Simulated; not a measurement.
C$_{9}$H$_{12}$: molecular dynamics (part 1 of 2)

The run: molecular dynamics of C$_{9}$H$_{12}$, SMILES CCc1cccc(C)c1. Method and program: UKS revPBE-d4/def2-SVP.

The geometry comes from this level: PBE0-D4/def2-TZVP. Figures and captions count atoms from 1; the log counts them from 0 in places.

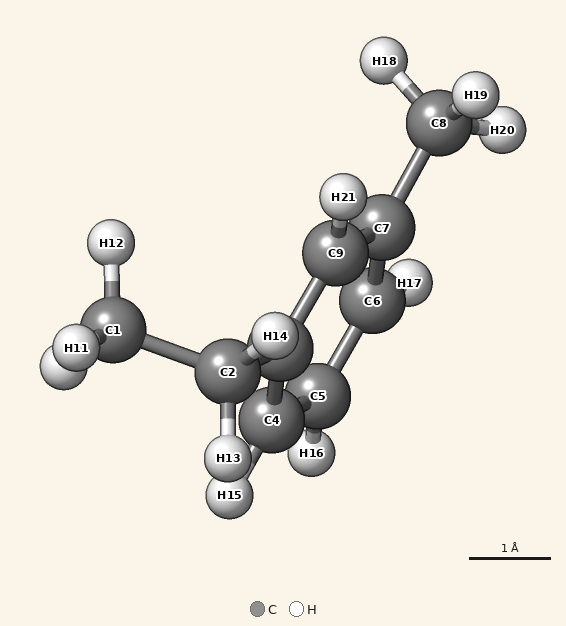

*The starting structure (ball-and-stick view, seen at a tilt; atoms are numbered from 1 in the order of the input).*

Bond lengths as drawn: C–C 1.39 to 1.53 Å and C–H 1.08 to 1.09 Å.

**Input file**
```yaml
crystal:
  periodic: [false, false, false]
  atoms:
    - {symbol: C, position_ang: [1.255584, -1.432314, -2.257570]}
    - {symbol: C, position_ang: [1.734236, -0.342814, -1.303207]}
    - {symbol: C, position_ang: [0.609568, 0.245123, -0.501215]}
    - {symbol: C, position_ang: [-0.113819, 1.333378, -0.977973]}
    - {symbol: C, position_ang: [-1.176003, 1.843174, -0.248786]}
    - {symbol: C, position_ang: [-1.529688, 1.271889, 0.963261]}
    - {symbol: C, position_ang: [-0.824696, 0.181425, 1.462728]}
    - {symbol: C, position_ang: [-1.215286, -0.459297, 2.759835]}
    - {symbol: C, position_ang: [0.240694, -0.312837, 0.717878]}
    - {symbol: H, position_ang: [0.519075, -1.036829, -2.961050]}
    - {symbol: H, position_ang: [2.087233, -1.846789, -2.832603]}
    - {symbol: H, position_ang: [0.780983, -2.249062, -1.708478]}
    - {symbol: H, position_ang: [2.227623, 0.449935, -1.873534]}
    - {symbol: H, position_ang: [2.487167, -0.756901, -0.625806]}
    - {symbol: H, position_ang: [0.164386, 1.788930, -1.923122]}
    - {symbol: H, position_ang: [-1.727988, 2.698110, -0.623510]}
    - {symbol: H, position_ang: [-2.357732, 1.680587, 1.533345]}
    - {symbol: H, position_ang: [-1.944869, -1.258844, 2.596437]}
    - {symbol: H, position_ang: [-0.352650, -0.902898, 3.260654]}
    - {symbol: H, position_ang: [-1.670697, 0.263227, 3.439654]}
    - {symbol: H, position_ang: [0.806866, -1.157196, 1.103052]}
basis:
  gaussian: {orbitals: def2-SVP}
magnetization: {spin_polarized: true, initial_magnetization: 0}
hamiltonian: {xc: {name: revPBE}, dispersion: d4}
md: {timestep: 0.5 fs, n_steps: 20, ensemble: nvt_nose_hoover, temperature: 1000, initial_velocities: maxwell_boltzmann, seed: 533}
```

Run on 2 CPU threads, shared host.

Command:
```bash
dft run in.yaml --threads 2 --pin off --events-out ev --progress --plain --max-ram 22528MiB --backend cuda --devices 0, --max-vram 18GiB
```

**Log**
```
Functional definition: revPBE
  name "revPBE"
  cite "Zhang & Yang, Phys. Rev. Lett. 80, 890 (1998) doi:10.1103/PhysRevLett.80.890"
  cite "Perdew, Burke & Ernzerhof, Phys. Rev. Lett. 77, 3865 (1996) doi:10.1103/PhysRevLett.77.3865"
  parameter kappa = 1.245
  parameter beta = 0.06672455060314922
  exchange = pbe_x(kappa = kappa, mu = beta*pi^2/3)
  correlation = pbe_c(beta = beta)
2118 factors; their error is unknown
mean field evaluation 1: about -9502.0761 eV, gradient 5.6e1 eV
mean field evaluation 2: about -9486.1656 eV, gradient 7.8e1 eV
mean field evaluation 4: about -9519.4482 eV, gradient 6.9e0 eV
mean field evaluation 8: about -9519.6924 eV, gradient 1.8e-1 eV
mean field evaluation 16: about -9519.5795 eV, gradient 3.0e-3 eV
mean field -9519.57954091 eV, -349.8380955256 hartree, gradient 3.7e-5 eV, S^2 0.000000; 0 other end points of the search recorded, 0 dependent functions left out
the calculation of the forces begins
reference -9519.57959334 eV, -349.8380974524 hartree; 33, 33 occupied and 153, 153 virtual orbitals, 2118 factors
md step     0: t =     0.00 fs  T =  1000.0 K  F+E_penalty+E_count = -9521.39926181 eV  E_kin = 2.455940 eV  conserved = -9518.94332183 eV  (36 SCF iters)
these checks for a lower state are left out or cut short: starts, cluster_reference, orbital_swaps, neighbouring_geometries, increment
2118 factors; their error is unknown
mean field -9519.49883364 eV, -349.8351295883 hartree, gradient 2.6e-5 eV, S^2 0.000000; 0 other end points of the search recorded, 0 dependent functions left out
[... from here on the field's lines of each further geometry are left out, up to the last ...]
md step     1: t =     0.50 fs  T =   968.5 K  F+E_penalty+E_count = -9521.32049293 eV  E_kin = 2.378585 eV  conserved = -9518.94190864 eV  (34 SCF iters, 3 dispersion substeps)
md step     2: t =     1.00 fs  T =   915.6 K  F+E_penalty+E_count = -9521.18807769 eV  E_kin = 2.248649 eV  conserved = -9518.93943340 eV  (34 SCF iters, 3 dispersion substeps)
md step     3: t =     1.50 fs  T =   856.4 K  F+E_penalty+E_count = -9521.04033062 eV  E_kin = 2.103380 eV  conserved = -9518.93696876 eV  (34 SCF iters, 3 dispersion substeps)
md step     4: t =     2.00 fs  T =   805.9 K  F+E_penalty+E_count = -9520.91492912 eV  E_kin = 1.979205 eV  conserved = -9518.93576966 eV  (34 SCF iters, 3 dispersion substeps)
md step     5: t =     2.50 fs  T =   771.2 K  F+E_penalty+E_count = -9520.83040130 eV  E_kin = 1.894117 eV  conserved = -9518.93637332 eV  (34 SCF iters, 3 dispersion substeps)
md step     6: t =     3.00 fs  T =   749.3 K  F+E_penalty+E_count = -9520.77820475 eV  E_kin = 1.840182 eV  conserved = -9518.93817606 eV  (34 SCF iters, 3 dispersion substeps)
md step     7: t =     3.50 fs  T =   729.5 K  F+E_penalty+E_count = -9520.73134294 eV  E_kin = 1.791626 eV  conserved = -9518.93995489 eV  (36 SCF iters, 3 dispersion substeps)
md step     8: t =     4.00 fs  T =   701.1 K  F+E_penalty+E_count = -9520.66228100 eV  E_kin = 1.721856 eV  conserved = -9518.94076874 eV  (36 SCF iters, 3 dispersion substeps)
md step     9: t =     4.50 fs  T =   658.6 K  F+E_penalty+E_count = -9520.55730873 eV  E_kin = 1.617372 eV  conserved = -9518.94040699 eV  (35 SCF iters, 3 dispersion substeps)
md step    10: t =     5.00 fs  T =   603.4 K  F+E_penalty+E_count = -9520.42044579 eV  E_kin = 1.481834 eV  conserved = -9518.93922440 eV  (34 SCF iters, 3 dispersion substeps)
md step    11: t =     5.50 fs  T =   542.2 K  F+E_penalty+E_count = -9520.26871309 eV  E_kin = 1.331733 eV  conserved = -9518.93775109 eV  (35 SCF iters, 3 dispersion substeps)
md step    12: t =     6.00 fs  T =   484.1 K  F+E_penalty+E_count = -9520.12430372 eV  E_kin = 1.188833 eV  conserved = -9518.93641211 eV  (36 SCF iters, 3 dispersion substeps)
md step    13: t =     6.50 fs  T =   437.2 K  F+E_penalty+E_count = -9520.00794596 eV  E_kin = 1.073629 eV  conserved = -9518.93543952 eV  (37 SCF iters, 3 dispersion substeps)
md step    14: t =     7.00 fs  T =   407.8 K  F+E_penalty+E_count = -9519.93501538 eV  E_kin = 1.001423 eV  conserved = -9518.93491186 eV  (37 SCF iters, 3 dispersion substeps)
md step    15: t =     7.50 fs  T =   399.3 K  F+E_penalty+E_count = -9519.91399201 eV  E_kin = 0.980691 eV  conserved = -9518.93483704 eV  (37 SCF iters, 3 dispersion substeps)
md step    16: t =     8.00 fs  T =   412.3 K  F+E_penalty+E_count = -9519.94609977 eV  E_kin = 1.012660 eV  conserved = -9518.93522317 eV  (37 SCF iters, 3 dispersion substeps)
md step    17: t =     8.50 fs  T =   444.3 K  F+E_penalty+E_count = -9520.02511265 eV  E_kin = 1.091093 eV  conserved = -9518.93609641 eV  (37 SCF iters, 3 dispersion substeps)
md step    18: t =     9.00 fs  T =   489.5 K  F+E_penalty+E_count = -9520.13708643 eV  E_kin = 1.202066 eV  conserved = -9518.93744865 eV  (37 SCF iters, 3 dispersion substeps)
md step    19: t =     9.50 fs  T =   539.3 K  F+E_penalty+E_count = -9520.26079067 eV  E_kin = 1.324497 eV  conserved = -9518.93914086 eV  (37 SCF iters, 3 dispersion substeps)
the calculation of the forces begins
reference -9518.57080643 eV, -349.8010252173 hartree; 33, 33 occupied and 153, 153 virtual orbitals, 2118 factors
2118 factors; their error is unknown
mean field -9518.57075399 eV, -349.8010232902 hartree, gradient 1.6e-5 eV, S^2 0.000000; 1 other end points of the search recorded, 0 dependent functions left out
the calculation of the forces begins
reference -9518.57080643 eV, -349.8010252173 hartree; 33, 33 occupied and 153, 153 virtual orbitals, 2118 factors
md step    20: t =    10.00 fs  T =   583.4 K  F+E_penalty+E_count = -9520.37024704 eV  E_kin = 1.432764 eV  conserved = -9518.94082030 eV  (39 SCF iters, 3 dispersion substeps)
```

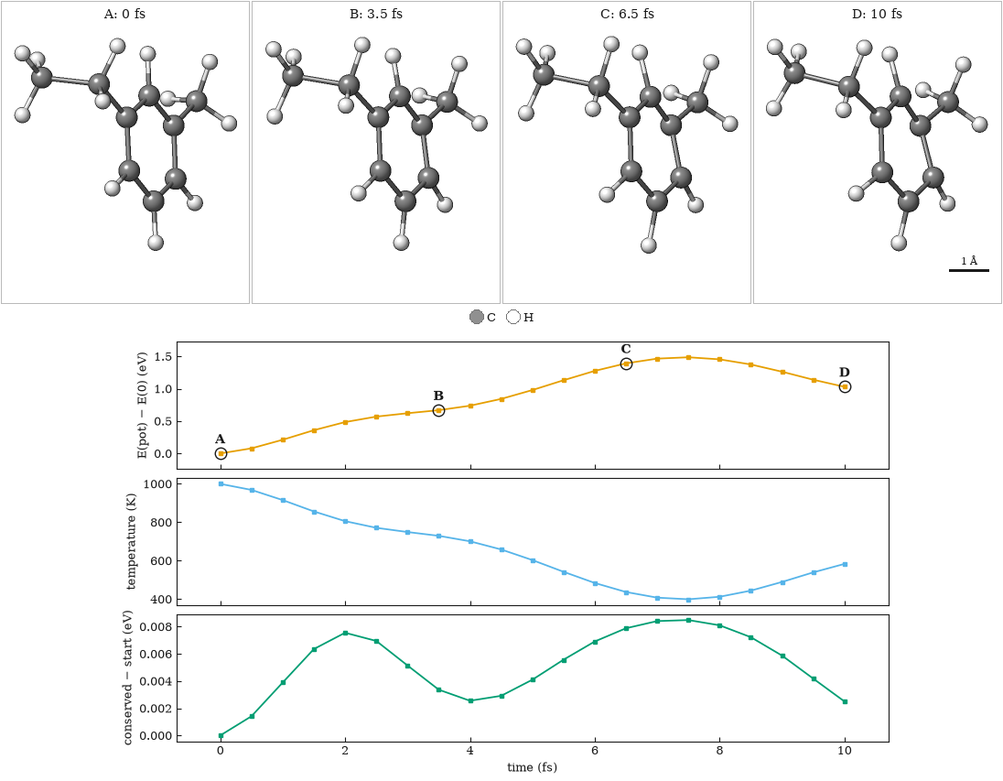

*Frames of the molecular dynamics (ball-and-stick, seen at a tilt) above the curves, on which the letters mark them.*

The trajectory kept here has 21 frames over 10 fs. The temperature starts at 1000 K, ranges from 399 to 1000 K and averages 486 K over the second half. The potential energy ends 1.029 eV above its first value. The conserved quantity stays within 0.0085 eV. After an unweighted best fit of the last frame on the first, the root-mean-square displacement is 0.18 Å, and H21 has moved furthest (0.31 Å).

```
Total energy: -9520.37029947 eV, -349.8671553669 hartree
Atom 0 at     1.311600    -1.520526    -2.191444 Å, force    -0.832825    -1.278821     1.579365 eV/Å
Atom 1 at     1.728399    -0.304309    -1.401748 Å, force     0.800565     0.160651     0.030277 eV/Å
Atom 2 at     0.666320     0.303533    -0.496814 Å, force    -0.466481     0.240414    -0.631010 eV/Å
Atom 3 at    -0.095450     1.397034    -1.001024 Å, force    -1.014980    -0.631037     1.672259 eV/Å
Atom 4 at    -1.150872     1.893899    -0.204336 Å, force    -0.237096    -0.537088    -0.313368 eV/Å
Atom 5 at    -1.451512     1.343525     1.069859 Å, force    -0.674916    -1.033186    -1.747552 eV/Å
Atom 6 at    -0.957898     0.054823     1.412662 Å, force     1.897996     2.849458    -0.086438 eV/Å
Atom 7 at    -1.263576    -0.464117     2.761737 Å, force     1.023776    -1.493049     0.685678 eV/Å
Atom 8 at     0.224882    -0.308023     0.695018 Å, force     0.116183    -1.666996    -0.580763 eV/Å
Atom 9 at     0.468018    -1.262048    -2.811914 Å, force    -0.702986    -0.095749    -0.922876 eV/Å
Atom 10 at     2.144348    -1.991469    -2.736883 Å, force     0.064387     0.101089    -0.300064 eV/Å
Atom 11 at     0.942967    -2.275083    -1.429089 Å, force     0.117995     0.142091    -0.695547 eV/Å
Atom 12 at     2.006943     0.437003    -2.171286 Å, force     0.415821     0.415595     0.270844 eV/Å
Atom 13 at     2.640888    -0.685425    -0.888590 Å, force     0.008110     0.787430     0.427923 eV/Å
Atom 14 at    -0.117795     1.675243    -2.036706 Å, force     0.651070     0.430895    -0.978680 eV/Å
Atom 15 at    -1.952202     2.478673    -0.701443 Å, force     0.510721     0.583422     0.315663 eV/Å
Atom 16 at    -2.364831     1.703548     1.533868 Å, force    -0.311363     0.299115     0.621161 eV/Å
Atom 17 at    -1.837556    -1.398516     2.768929 Å, force    -0.367298    -0.449918    -0.136416 eV/Å
Atom 18 at    -0.261349    -0.756240     3.180493 Å, force    -0.579806     0.143189     0.337764 eV/Å
Atom 19 at    -1.770544     0.223248     3.447367 Å, force    -0.084387     0.415741     0.008398 eV/Å
Atom 20 at     0.747533    -1.288264     0.885232 Å, force    -0.334486     0.616755     0.443380 eV/Å
Dipole moment:    -0.047848    -0.151408    -0.016627 e Å
```

**Trajectory as extended XYZ (Å, eV, eV/Å), 10 of the 21 frames kept, from step=0 to step=20**
```
21
Properties=species:S:1:pos:R:3:forces:R:3 step=0 time_fs=0.0 energy=-9521.39926 temperature=1000.0
C     1.2556   -1.4323   -2.2576    0.0830   0.1305   0.1088
C     1.7342   -0.3428   -1.3032   -0.1470  -0.0634  -0.0308
C     0.6096    0.2451   -0.5012    0.4469  -0.1527  -0.2270
C    -0.1138    1.3334   -0.9780    0.0672   0.1665  -0.3525
C    -1.1760    1.8432   -0.2488   -0.2019   0.2968  -0.1366
C    -1.5297    1.2719    0.9633   -0.3088   0.1718   0.1694
C    -0.8247    0.1814    1.4627   -0.1275  -0.2334   0.4809
C    -1.2153   -0.4593    2.7598    0.0763   0.1058  -0.1120
C     0.2407   -0.3128    0.7179    0.1932  -0.3131   0.1081
H     0.5191   -1.0368   -2.9611   -0.3804   0.1851  -0.3642
H     2.0872   -1.8468   -2.8326    0.4152  -0.2316  -0.3110
H     0.7810   -2.2491   -1.7085   -0.2487  -0.4234   0.2649
H     2.2276    0.4499   -1.8735    0.2625   0.3864  -0.2796
H     2.4872   -0.7569   -0.6258    0.3880  -0.1986   0.3257
H     0.1644    1.7889   -1.9231    0.1462   0.2368  -0.4988
H    -1.7280    2.6981   -0.6235   -0.3017   0.4684  -0.2051
H    -2.3577    1.6806    1.5333   -0.4403   0.2162   0.2999
H    -1.9449   -1.2588    2.5964   -0.3777  -0.4172  -0.0665
H    -0.3527   -0.9029    3.2607    0.4200  -0.2479   0.2728
H    -1.6707    0.2632    3.4397   -0.2486   0.3434   0.3645
H     0.8069   -1.1572    1.1031    0.2841  -0.4262   0.1891
21
Properties=species:S:1:pos:R:3:forces:R:3 step=2 time_fs=1.0 energy=-9521.18808 temperature=915.6
C     1.2659   -1.4420   -2.2501   -0.4743   1.2926  -0.7348
C     1.7311   -0.3385   -1.3116   -0.3979  -0.2658  -0.1493
C     0.6138    0.2494   -0.4971    0.4839   0.0602  -0.5319
C    -0.1093    1.3371   -0.9775   -0.1883   0.4924  -0.6497
C    -1.1734    1.8502   -0.2441    0.5049  -0.8496   0.3386
C    -1.5176    1.2786    0.9757   -0.5734   0.2269  -0.0881
C    -0.8398    0.1625    1.4583    0.0403   0.3843   0.3063
C    -1.2177   -0.4553    2.7571   -0.8621  -0.0302  -0.3173
C     0.2394   -0.3092    0.7160   -0.6169   0.5995  -0.3582
H     0.4935   -1.0269   -2.9438    0.2239  -0.3120   0.0068
H     2.0944   -1.8699   -2.8086    0.5170  -0.1926  -0.5144
H     0.8208   -2.2196   -1.6818   -0.8483  -1.3569   0.8089
H     2.1851    0.4307   -1.9239    0.5380   0.7411  -0.2893
H     2.4886   -0.7805   -0.6757    0.7196  -0.0681   0.6770
H     0.1172    1.7898   -1.9535    0.1959  -0.0261  -0.0655
H    -1.7521    2.6446   -0.6297   -0.8367   1.3897  -0.5864
H    -2.3679    1.6868    1.5229   -0.2620   0.1157   0.3024
H    -1.9392   -1.2749    2.6191   -0.2465  -0.3132  -0.0940
H    -0.3571   -0.8755    3.2232    1.1834  -0.6410   0.8258
H    -1.6890    0.2479    3.4476   -0.1566   0.4160   0.2736
H     0.7843   -1.1406    1.0480    1.0561  -1.6629   0.8396
```

Timing: the run behind this (21 atoms in its input) needed 39 s (wall time) on one NVIDIA H100 GPU, with 2 threads of AMD EPYC 7R13. The machine and GPU were shared, and the program was a development build.
